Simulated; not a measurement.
## Al₈In₇Sb₁₇: geometry relaxation (part 1 of 3)

Al₈In₇Sb₁₇ (defect cell, 32 atoms in the cell), computed with DFT PBE, scalar-relativistic, plane waves, PAW, no spin polarisation.

The structure derives from a Materials Project entry. It belongs to a series of runs on one base structure; here: Sb on a In site (c), charge +0, atoms relaxed at the host's cell.

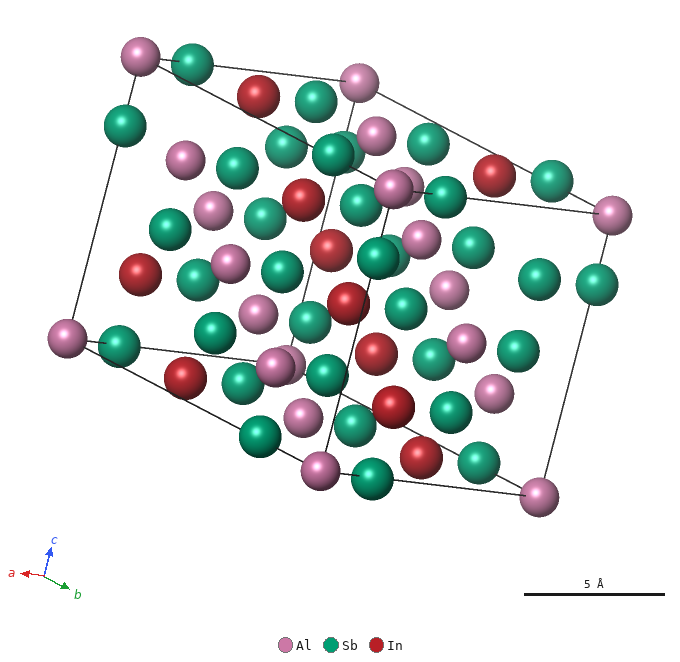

Fig. 1: The input geometry (spheres-only view of the cell of the calculation, seen at an oblique angle). An atom can appear more than once, as a periodic image.

### Input
```yaml
crystal:
  lattice:
    - [0.0, 9.0766373466, -6.4307108735]
    - [-9.0766373466, 0.0, 6.4307108735]
    - [9.0766373466, 0.0, 6.4307108735]
  atoms:
    - { symbol: Al, position: [0.0, 0.5, 0.5] }
    - { symbol: Al, position: [0.5, 0.25, 0.25] }
    - { symbol: Al, position: [0.0, 0.75, 0.25] }
    - { symbol: Al, position: [0.0, 0.25, 0.75] }
    - { symbol: Al, position: [0.5, 0.0, 0.5] }
    - { symbol: Al, position: [0.5, 0.5, 0.0] }
    - { symbol: Al, position: [0.0, 0.0, 0.0] }
    - { symbol: Al, position: [0.5, 0.75, 0.75] }
    - { symbol: Sb, position: [0.25, 0.0, 0.75] }
    - { symbol: In, position: [0.75, 0.75, 0.5] }
    - { symbol: In, position: [0.25, 0.25, 0.5] }
    - { symbol: In, position: [0.25, 0.75, 0.0] }
    - { symbol: In, position: [0.75, 0.5, 0.75] }
    - { symbol: In, position: [0.75, 0.0, 0.25] }
    - { symbol: In, position: [0.25, 0.5, 0.25] }
    - { symbol: In, position: [0.75, 0.25, 0.0] }
    - { symbol: Sb, position: [0.25, 0.7411932669, 0.7411932669] }
    - { symbol: Sb, position: [0.75, 0.4911932669, 0.4911932669] }
    - { symbol: Sb, position: [0.25, 0.9911932669, 0.4911932669] }
    - { symbol: Sb, position: [0.25, 0.4911932669, 0.9911932669] }
    - { symbol: Sb, position: [0.75, 0.2411932669, 0.7411932669] }
    - { symbol: Sb, position: [0.75, 0.7411932669, 0.2411932669] }
    - { symbol: Sb, position: [0.25, 0.2411932669, 0.2411932669] }
    - { symbol: Sb, position: [0.75, 0.9911932669, 0.9911932669] }
    - { symbol: Sb, position: [0.0, 0.0088067331, 0.7588067331] }
    - { symbol: Sb, position: [0.5, 0.7588067331, 0.5088067331] }
    - { symbol: Sb, position: [0.0, 0.2588067331, 0.5088067331] }
    - { symbol: Sb, position: [0.0, 0.7588067331, 0.0088067331] }
    - { symbol: Sb, position: [0.5, 0.5088067331, 0.7588067331] }
    - { symbol: Sb, position: [0.5, 0.0088067331, 0.2588067331] }
    - { symbol: Sb, position: [0.0, 0.5088067331, 0.2588067331] }
    - { symbol: Sb, position: [0.5, 0.2588067331, 0.0088067331] }
  host:
    lattice:
      - [4.5383186733, 0.0, 0.0]
      - [0.0, 4.5383186733, 0.0]
      - [0.0, 0.0, 6.4307108735]
    atoms:
      - { symbol: Al, position: [0.0, 0.0, 0.0] }
      - { symbol: In, position: [0.5, 0.5, 0.5] }
      - { symbol: Sb, position: [0.0, 0.5, 0.2323865338] }
      - { symbol: Sb, position: [0.5, 0.0, 0.7676134662] }
basis:
  ecutwfc: 420
  xc_grid: 2
kpoints:
  mp_grid: { grid: [3, 3, 3], shift: [0.0, 0.0, 0.0] }
hamiltonian:
  xc: pbe
scf:
  occupations: { method: gaussian, width: 0.02 }
output:
  forces: true
  stress: false
  eigenvalues: true
  charged_corrections:
    defect_position: [0.25, 0.0, 0.75]
    epsilon: [[18.0148, 0.0, 0.0], [0.0, 18.0148, 0.0], [0.0, 0.0, 16.9512]]
  write_density: true
  write_potential: true
  elf: true
  volumetric_format: npy
relax:
  adjacent_minimum: "off"
  f_tol: 0.025
  max_steps: 45
```

Machine: 4 threads of AMD EPYC (Zen 3), 189 GiB of memory available, shared host.

Launched with:
```bash
dft run input.yaml --threads 4 --pin off --max-ram 10240MiB --backend cpu --events-out ev --progress --plain --runs-dir out
```

### Output
```
Engine: dft, x86_64-unknown-linux-gnu
Pseudopotentials: kind: paw
Pseudopotential: Al, paw, valence charge 3, recommended cutoff 420 eV (normal), Al.paw
Pseudopotential: Sb, paw, valence charge 15, recommended cutoff 420 eV (normal), Sb.paw
Pseudopotential: In, paw, valence charge 13, recommended cutoff 420 eV (normal), In.paw
Functional definition: PBE
  parameter kappa = 0.804
  parameter beta = 0.06672455060314922
  exchange = pbe_x(kappa = kappa, mu = beta*pi^2/3)
  correlation = pbe_c(beta = beta)
Crystal: 32 atoms, lattice volume = 1059.593 Å³
Basis set: ecut = 420 eV, 20833 PW (Γ), exchange–correlation on 150×150×150 points (8 copies of the dense FFT grid, shifted against one another)
Bands: 222, of which v1, the nominal top of the filled ones, is band 185 counted from 1 (184 counted from 0)
Symmetry: 8 space group operations
Space group: I-42m (ITA 121), of the structure as read, at distance tolerance 1.0e-4 Å
k-points: 6 of 27 (time reversal used)
Non-local potential: Al, projectors of the file, l = 0: 2, l = 1: 2, l = 2: 1
Non-local potential: Sb, projectors of the file, l = 0: 2, l = 1: 2, l = 2: 2, l = 3: 2
Non-local potential: In, projectors of the file, l = 0: 2, l = 1: 2, l = 2: 2, l = 3: 2
PAW form: soft (Blöchl's): semilocal exchange-correlation on the pseudo side does not see the compensation charge
PAW one-centre angular grid: Al, 110 points (default); XC on 64 Gauss nodes
PAW one-centre angular grid: Sb, 590 points (default); XC on 64 Gauss nodes
PAW one-centre angular grid: In, 590 points (default); XC on 64 Gauss nodes
Initial density: superposition of atomic densities (neutral atoms: chi_scale 0, normalization atom), corrected by the library's trained network
Initial wavefunctions: pseudopotential atomic-orbital guess
Functional: x = pbe(κ = 0.804, μ = 0.2195149727645171), c = pbe(β = 0.06672455060314922)
SCF iter   1: F=—  HF=-153724.176623 eV  |F-HF|=—  |Δ(HF+E_count)|=         —  Δρ=2.24e-3  dr2=1.69e-1  ethr=1.77e-3  ⟨swp⟩=6.5  Hψ=5202  notcnv=0  defer=51
preconditioner: auto → Resta (q_TF=auto, 2.289 Å⁻¹)  ε∞=3.3  [insulator: Δε(μ)=0.054 eV  Ē_g=10.666 eV  σ=0.020 eV  W_gap=0.93  n_scr=200 (ndim 8)  ℏωp=16.1 eV  f_vac=0.063  D(μ)=1.33/eV (n_scr^D=0)  ε∞_Penn≈3.3]
SCF iter   2: F=—  HF=-153724.121314 eV  |F-HF|=—  |Δ(HF+E_count)|=   5.53e-2  Δρ=1.22e-3  dr2=3.30e-2  ethr=4.57e-5  ⟨swp⟩=3.0  Hψ=2190  notcnv=0  defer=191
preconditioner: auto → LDOS  [insulator: Δε(μ)=0.378 eV  Ē_g=10.662 eV  σ=0.020 eV  W_gap=0.54  n_scr=200 (ndim 8)  ℏωp=16.1 eV  f_vac=0.061  D(μ)=6.61/eV (n_scr^D=18)  ε∞_Penn≈3.3  β→1.0]
SCF iter   3: F=—  HF=-153724.118515 eV  |F-HF|=—  |Δ(HF+E_count)|=   2.80e-3  Δρ=6.58e-4  dr2=6.94e-3  ethr=8.91e-6  ⟨swp⟩=2.0  Hψ=2252  notcnv=0  defer=191
SCF iter   4: F=—  HF=-153724.117565 eV  |F-HF|=—  |Δ(HF+E_count)|=   9.50e-4  Δρ=2.27e-4  dr2=1.81e-3  ethr=1.88e-6  ⟨swp⟩=2.0  Hψ=2228  notcnv=0  defer=191
SCF iter   5: F=—  HF=-153724.117418 eV  |F-HF|=—  |Δ(HF+E_count)|=   1.46e-4  Δρ=1.19e-4  dr2=2.96e-4  ethr=4.88e-7  ⟨swp⟩=2.0  Hψ=1941  notcnv=0  defer=191
SCF iter   6: F=—  HF=-153724.117375 eV  |F-HF|=—  |Δ(HF+E_count)|=   4.33e-5  Δρ=4.08e-5  dr2=3.55e-5  ethr=8.01e-8  ⟨swp⟩=2.2  Hψ=2283  notcnv=0  defer=191
SCF iter   7: F=-153724.117375 eV  HF=-153724.117381 eV  |F-HF|=6.07e-6  |Δ(HF+E_count)|=   5.72e-6  Δρ=1.83e-5  dr2=9.30e-6  ethr=4.22e-9  ⟨swp⟩=19.5  Hψ=14634  notcnv=0
SCF 1 converged in 7 iterations: F = -153724.117375 eV  dr2 = 9.30e-6
  greatest PAW one-centre occupation: 0.996 electrons in one spin orbital (limit 2), on the Sb atom at site 8 (counted from 0), in its partial waves of l = 2
relax step   1: F+E_penalty+E_count = -153724.11737478 eV  Δ(F+E_penalty+E_count) = +0.000e0 eV  max|allowed force component| = 6.029e-1 eV/Å  Δτ_max = 0.0000 Å  (7 SCF iters, dr2 threshold 1.56e-5 eV, accepted)
Initial density: handed on by an earlier stage of this run
Initial wavefunctions: those handed on with the density
iter 1 solved again at ethr=2.27e-5 eV; its pass at ethr=3.10e-3 eV (dr2=8.41e-2 eV) is discarded
SCF iter   1: F=—  HF=-153724.284927 eV  |F-HF|=—  |Δ(HF+E_count)|=         —  Δρ=3.26e-3  dr2=8.77e-2  ethr=2.27e-5  ⟨swp⟩=2.8  Hψ=4810  notcnv=0  defer=189
preconditioner: auto → LDOS  [insulator: Δε(μ)=0.566 eV  Ē_g=10.644 eV  σ=0.020 eV  W_gap=0.66  n_scr=200 (ndim 8)  ℏωp=16.1 eV  f_vac=0.056  D(μ)=7.31/eV (n_scr^D=18)  ε∞_Penn≈3.3  β→1.0]
SCF iter   2: F=—  HF=-153724.278643 eV  |F-HF|=—  |Δ(HF+E_count)|=   6.28e-3  Δρ=8.95e-4  dr2=1.29e-2  ethr=2.27e-5  ⟨swp⟩=3.2  Hψ=2275  notcnv=0  defer=189
SCF iter   3: F=—  HF=-153724.279276 eV  |F-HF|=—  |Δ(HF+E_count)|=   6.33e-4  Δρ=6.59e-4  dr2=1.14e-2  ethr=3.47e-6  ⟨swp⟩=2.2  Hψ=2444  notcnv=0  defer=191
SCF iter   4: F=—  HF=-153724.276377 eV  |F-HF|=—  |Δ(HF+E_count)|=   2.90e-3  Δρ=2.07e-4  dr2=7.06e-4  ethr=3.08e-6  ⟨swp⟩=2.0  Hψ=1742  notcnv=0  defer=191
SCF iter   5: F=—  HF=-153724.276214 eV  |F-HF|=—  |Δ(HF+E_count)|=   1.63e-4  Δρ=7.17e-5  dr2=1.60e-4  ethr=1.91e-7  ⟨swp⟩=2.0  Hψ=2222  notcnv=0  defer=191
SCF iter   6: F=-153724.276180 eV  HF=-153724.276187 eV  |F-HF|=6.84e-6  |Δ(HF+E_count)|=   2.69e-5  Δρ=3.18e-5  dr2=1.39e-5  ethr=6.14e-9  ⟨swp⟩=17.3  Hψ=12708  notcnv=0
SCF 2 converged in 6 iterations: F = -153724.276180 eV  dr2 = 1.39e-5
relax step   2: F+E_penalty+E_count = -153724.27618017 eV  Δ(F+E_penalty+E_count) = -1.588e-1 eV  max|allowed force component| = 2.854e-1 eV/Å  Δτ_max = 0.1979 Å  (6 SCF iters, dr2 threshold 2.27e-5 eV, accepted)
SCF iter   1: F=—  HF=-153724.332212 eV  |F-HF|=—  |Δ(HF+E_count)|=         —  Δρ=1.10e-3  dr2=7.75e-3  ethr=2.54e-5  ⟨swp⟩=4.8  Hψ=3078  notcnv=0  defer=192
preconditioner: auto → LDOS  [insulator: Δε(μ)=0.499 eV  Ē_g=10.668 eV  σ=0.020 eV  W_gap=0.78  n_scr=200 (ndim 8)  ℏωp=16.1 eV  f_vac=0.054  D(μ)=7.32/eV (n_scr^D=18)  ε∞_Penn≈3.3  β→1.0]
SCF iter   2: F=—  HF=-153724.331724 eV  |F-HF|=—  |Δ(HF+E_count)|=   4.88e-4  Δρ=3.62e-4  dr2=2.11e-3  ethr=2.09e-6  ⟨swp⟩=2.0  Hψ=2622  notcnv=0  defer=192
SCF iter   3: F=—  HF=-153724.331780 eV  |F-HF|=—  |Δ(HF+E_count)|=   5.59e-5  Δρ=2.04e-4  dr2=1.08e-3  ethr=5.70e-7  ⟨swp⟩=2.0  Hψ=2223  notcnv=0  defer=192
SCF iter   4: F=—  HF=-153724.331540 eV  |F-HF|=—  |Δ(HF+E_count)|=   2.40e-4  Δρ=9.21e-5  dr2=1.27e-4  ethr=2.92e-7  ⟨swp⟩=2.0  Hψ=1741  notcnv=0  defer=192
SCF iter   5: F=—  HF=-153724.331499 eV  |F-HF|=—  |Δ(HF+E_count)|=   4.04e-5  Δρ=2.24e-5  dr2=1.20e-5  ethr=3.44e-8  ⟨swp⟩=2.0  Hψ=2221  notcnv=0  defer=192
SCF iter   6: F=-153724.331497 eV  HF=-153724.331497 eV  |F-HF|=3.45e-7  |Δ(HF+E_count)|=   2.14e-6  Δρ=6.79e-6  dr2=7.82e-7  ethr=1.38e-9  ⟨swp⟩=18.3  Hψ=13477  notcnv=0
SCF 3 converged in 6 iterations: F = -153724.331497 eV  dr2 = 7.82e-7
relax step   3: F+E_penalty+E_count = -153724.33149683 eV  Δ(F+E_penalty+E_count) = -5.532e-2 eV  max|allowed force component| = 4.781e-2 eV/Å  Δτ_max = 0.0572 Å  (6 SCF iters, dr2 threshold 5.09e-6 eV, accepted)
SCF iter   1: F=—  HF=-153724.335047 eV  |F-HF|=—  |Δ(HF+E_count)|=         —  Δρ=4.25e-4  dr2=1.21e-3  ethr=2.37e-6  ⟨swp⟩=3.0  Hψ=3020  notcnv=0  defer=191
preconditioner: auto → LDOS  [insulator: Δε(μ)=0.493 eV  Ē_g=10.659 eV  σ=0.020 eV  W_gap=0.78  n_scr=200 (ndim 8)  ℏωp=16.1 eV  f_vac=0.055  D(μ)=7.27/eV (n_scr^D=18)  ε∞_Penn≈3.3  β→1.0]
SCF iter   2: F=—  HF=-153724.335003 eV  |F-HF|=—  |Δ(HF+E_count)|=   4.38e-5  Δρ=1.54e-4  dr2=4.74e-4  ethr=3.27e-7  ⟨swp⟩=2.0  Hψ=2137  notcnv=0  defer=191
SCF iter   3: F=—  HF=-153724.334931 eV  |F-HF|=—  |Δ(HF+E_count)|=   7.23e-5  Δρ=8.40e-5  dr2=2.31e-4  ethr=1.28e-7  ⟨swp⟩=2.0  Hψ=2102  notcnv=0  defer=191
SCF iter   4: F=—  HF=-153724.334875 eV  |F-HF|=—  |Δ(HF+E_count)|=   5.56e-5  Δρ=3.53e-5  dr2=2.31e-5  ethr=6.25e-8  ⟨swp⟩=2.0  Hψ=1692  notcnv=0  defer=191
SCF iter   5: F=—  HF=-153724.335242 eV  |F-HF|=—  |Δ(HF+E_count)|=   3.67e-4  Δρ=8.70e-6  dr2=1.85e-6  ethr=6.24e-9  ⟨swp⟩=2.0  Hψ=1742  notcnv=0  defer=191
SCF iter   6: F=—  HF=-153724.335242 eV  |F-HF|=—  |Δ(HF+E_count)|=   3.03e-7  Δρ=3.33e-6  dr2=2.18e-7  ethr=5.00e-10  ⟨swp⟩=2.0  Hψ=2029  notcnv=0  defer=191
SCF iter   7: F=-153724.335242 eV  HF=-153724.335242 eV  |F-HF|=1.82e-8  |Δ(HF+E_count)|=   2.18e-8  Δρ=1.48e-6  dr2=3.14e-8  ethr=2.70e-11  ⟨swp⟩=16.0  Hψ=9606  notcnv=0
SCF 4 converged in 7 iterations: F = -153724.335242 eV  dr2 = 3.14e-8
relax step   4: F+E_penalty+E_count = -153724.33524166 eV  Δ(F+E_penalty+E_count) = -3.745e-3 eV  max|allowed force component| = 1.094e-2 eV/Å  Δτ_max = 0.0134 Å  (7 SCF iters, accepted)
```

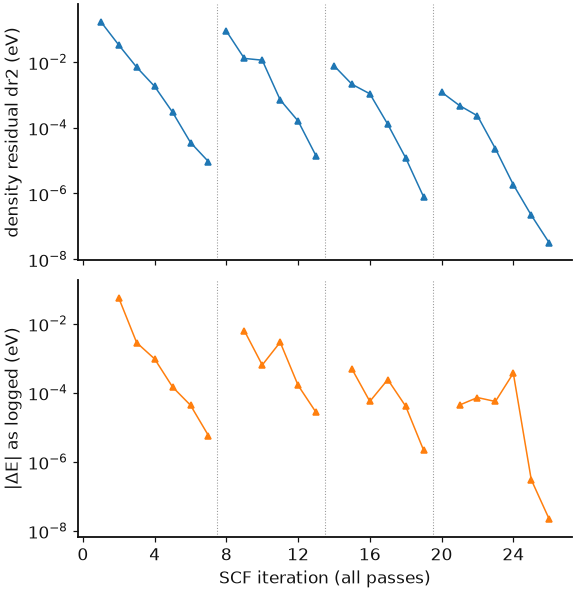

Fig. 2: Convergence of the self-consistent field: density residual dr2 and size of the energy change against the SCF iteration. The dotted lines part the SCF passes of the relaxation: geometry steps, rejected trials and re-solves on a re-selected basis. The passes take 7, 6, 6 and 7 iterations.

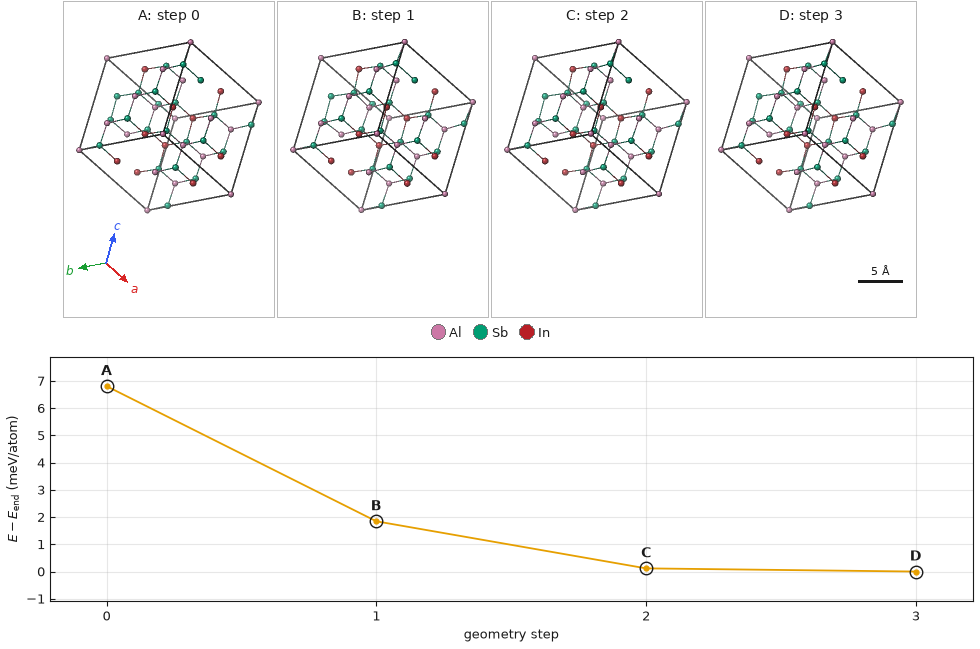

Fig. 3: Frames of the relaxation (ball-and-stick view of the cell of the calculation, seen at an oblique angle) above the curves, on which the letters mark them (the first geometry is step 0 here and step 1 in the log).

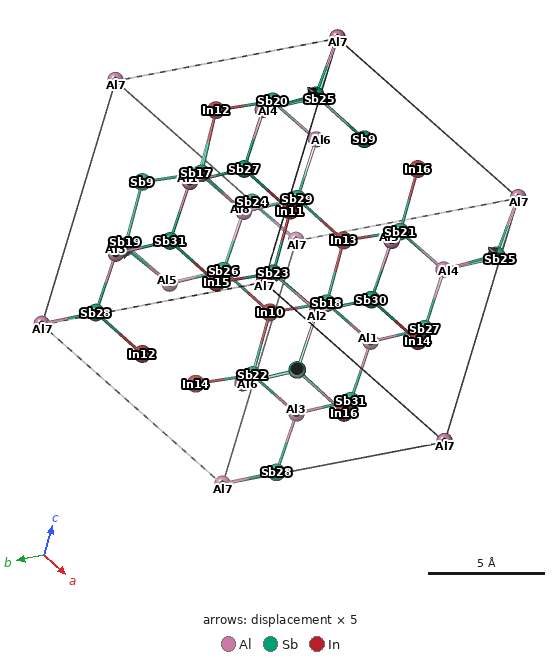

Fig. 4: Start (faint) and end (solid) with the displacements as black arrows, magnified 5 times (ball-and-stick view of the cell of the calculation, seen at an oblique angle). Over 3 geometry steps the energy falls by 6.8 meV per atom. Largest force component: 0.6 eV/Å at the start, 0.011 eV/Å at the end. The largest moves, 0.13 Å, are those of Sb17, Sb19, Sb25 and Sb32. Largest moves by element: Sb 0.13 Å, Al 0.04 Å, In 0.01 Å. The lattice vectors keep their values. Among the contacts that change: Sb9–Sb17 2.848 → 2.976 Å, Al1–Sb17 2.717 → 2.701 Å, Al1–Sb18 2.717 → 2.710 Å, In10–Sb18 2.848 → 2.843 Å. Among the angles that change: Sb9–Sb32–In16 105.6° → 102.1°, Sb19–In11–Sb23 105.6° → 102.7°, Al2–Sb32–Al6 113.3° → 116.1°. (Atoms are counted from 1 in the order of the input.)

```
SCF converged after 7 iterations
Free energy (F): -153724.335242 eV
Harris-Foulkes:  -153724.335242 eV  (|F-HF|=1.82e-8)
Internal energy: -153724.333774 eV  (E = F + TS)
E sigma→0 (E₀):  -153724.334508 eV
Entropy (-TS):   -0.001468 eV (-0.046 meV/atom)
Fermi energy:    6.858913 eV
--- Per-component energies (eV) ---
  E_band       = -4059.444969
  E_kinetic    = 5390.676465
  E_local      = -43208.065004  (includes V_loc(G=0)·N_el)
  E_nonlocal   = 8823.062438
  E_hartree    = 19038.031693
  E_xc         = -4165.188718
  E_vxc        = -2545.823795  (∫ρ·V_xc dr)
  E_paw        = -110623.584440  (= ΣΔE_a)
  E_vpaw       = -10595.359437  (= ΣTr[D̂ρ^β])
  E_aug_tail   = 0.000137  (compensation charges beyond the density's cutoff)
  E_ewald      = -28979.266346
  E_smearing   = -0.001468  (= −TS)
  E_closure    = 0.000000  (closes the sum)
  Σ components = -153724.335242   (vs F -153724.335242, Δ=0.00e0)
```

Timing: the PBE relaxation behind this (32 atoms in its input) took 15 min (wall time) on 4 threads of AMD EPYC (Zen 3). The machine was shared, and the program was a development build.
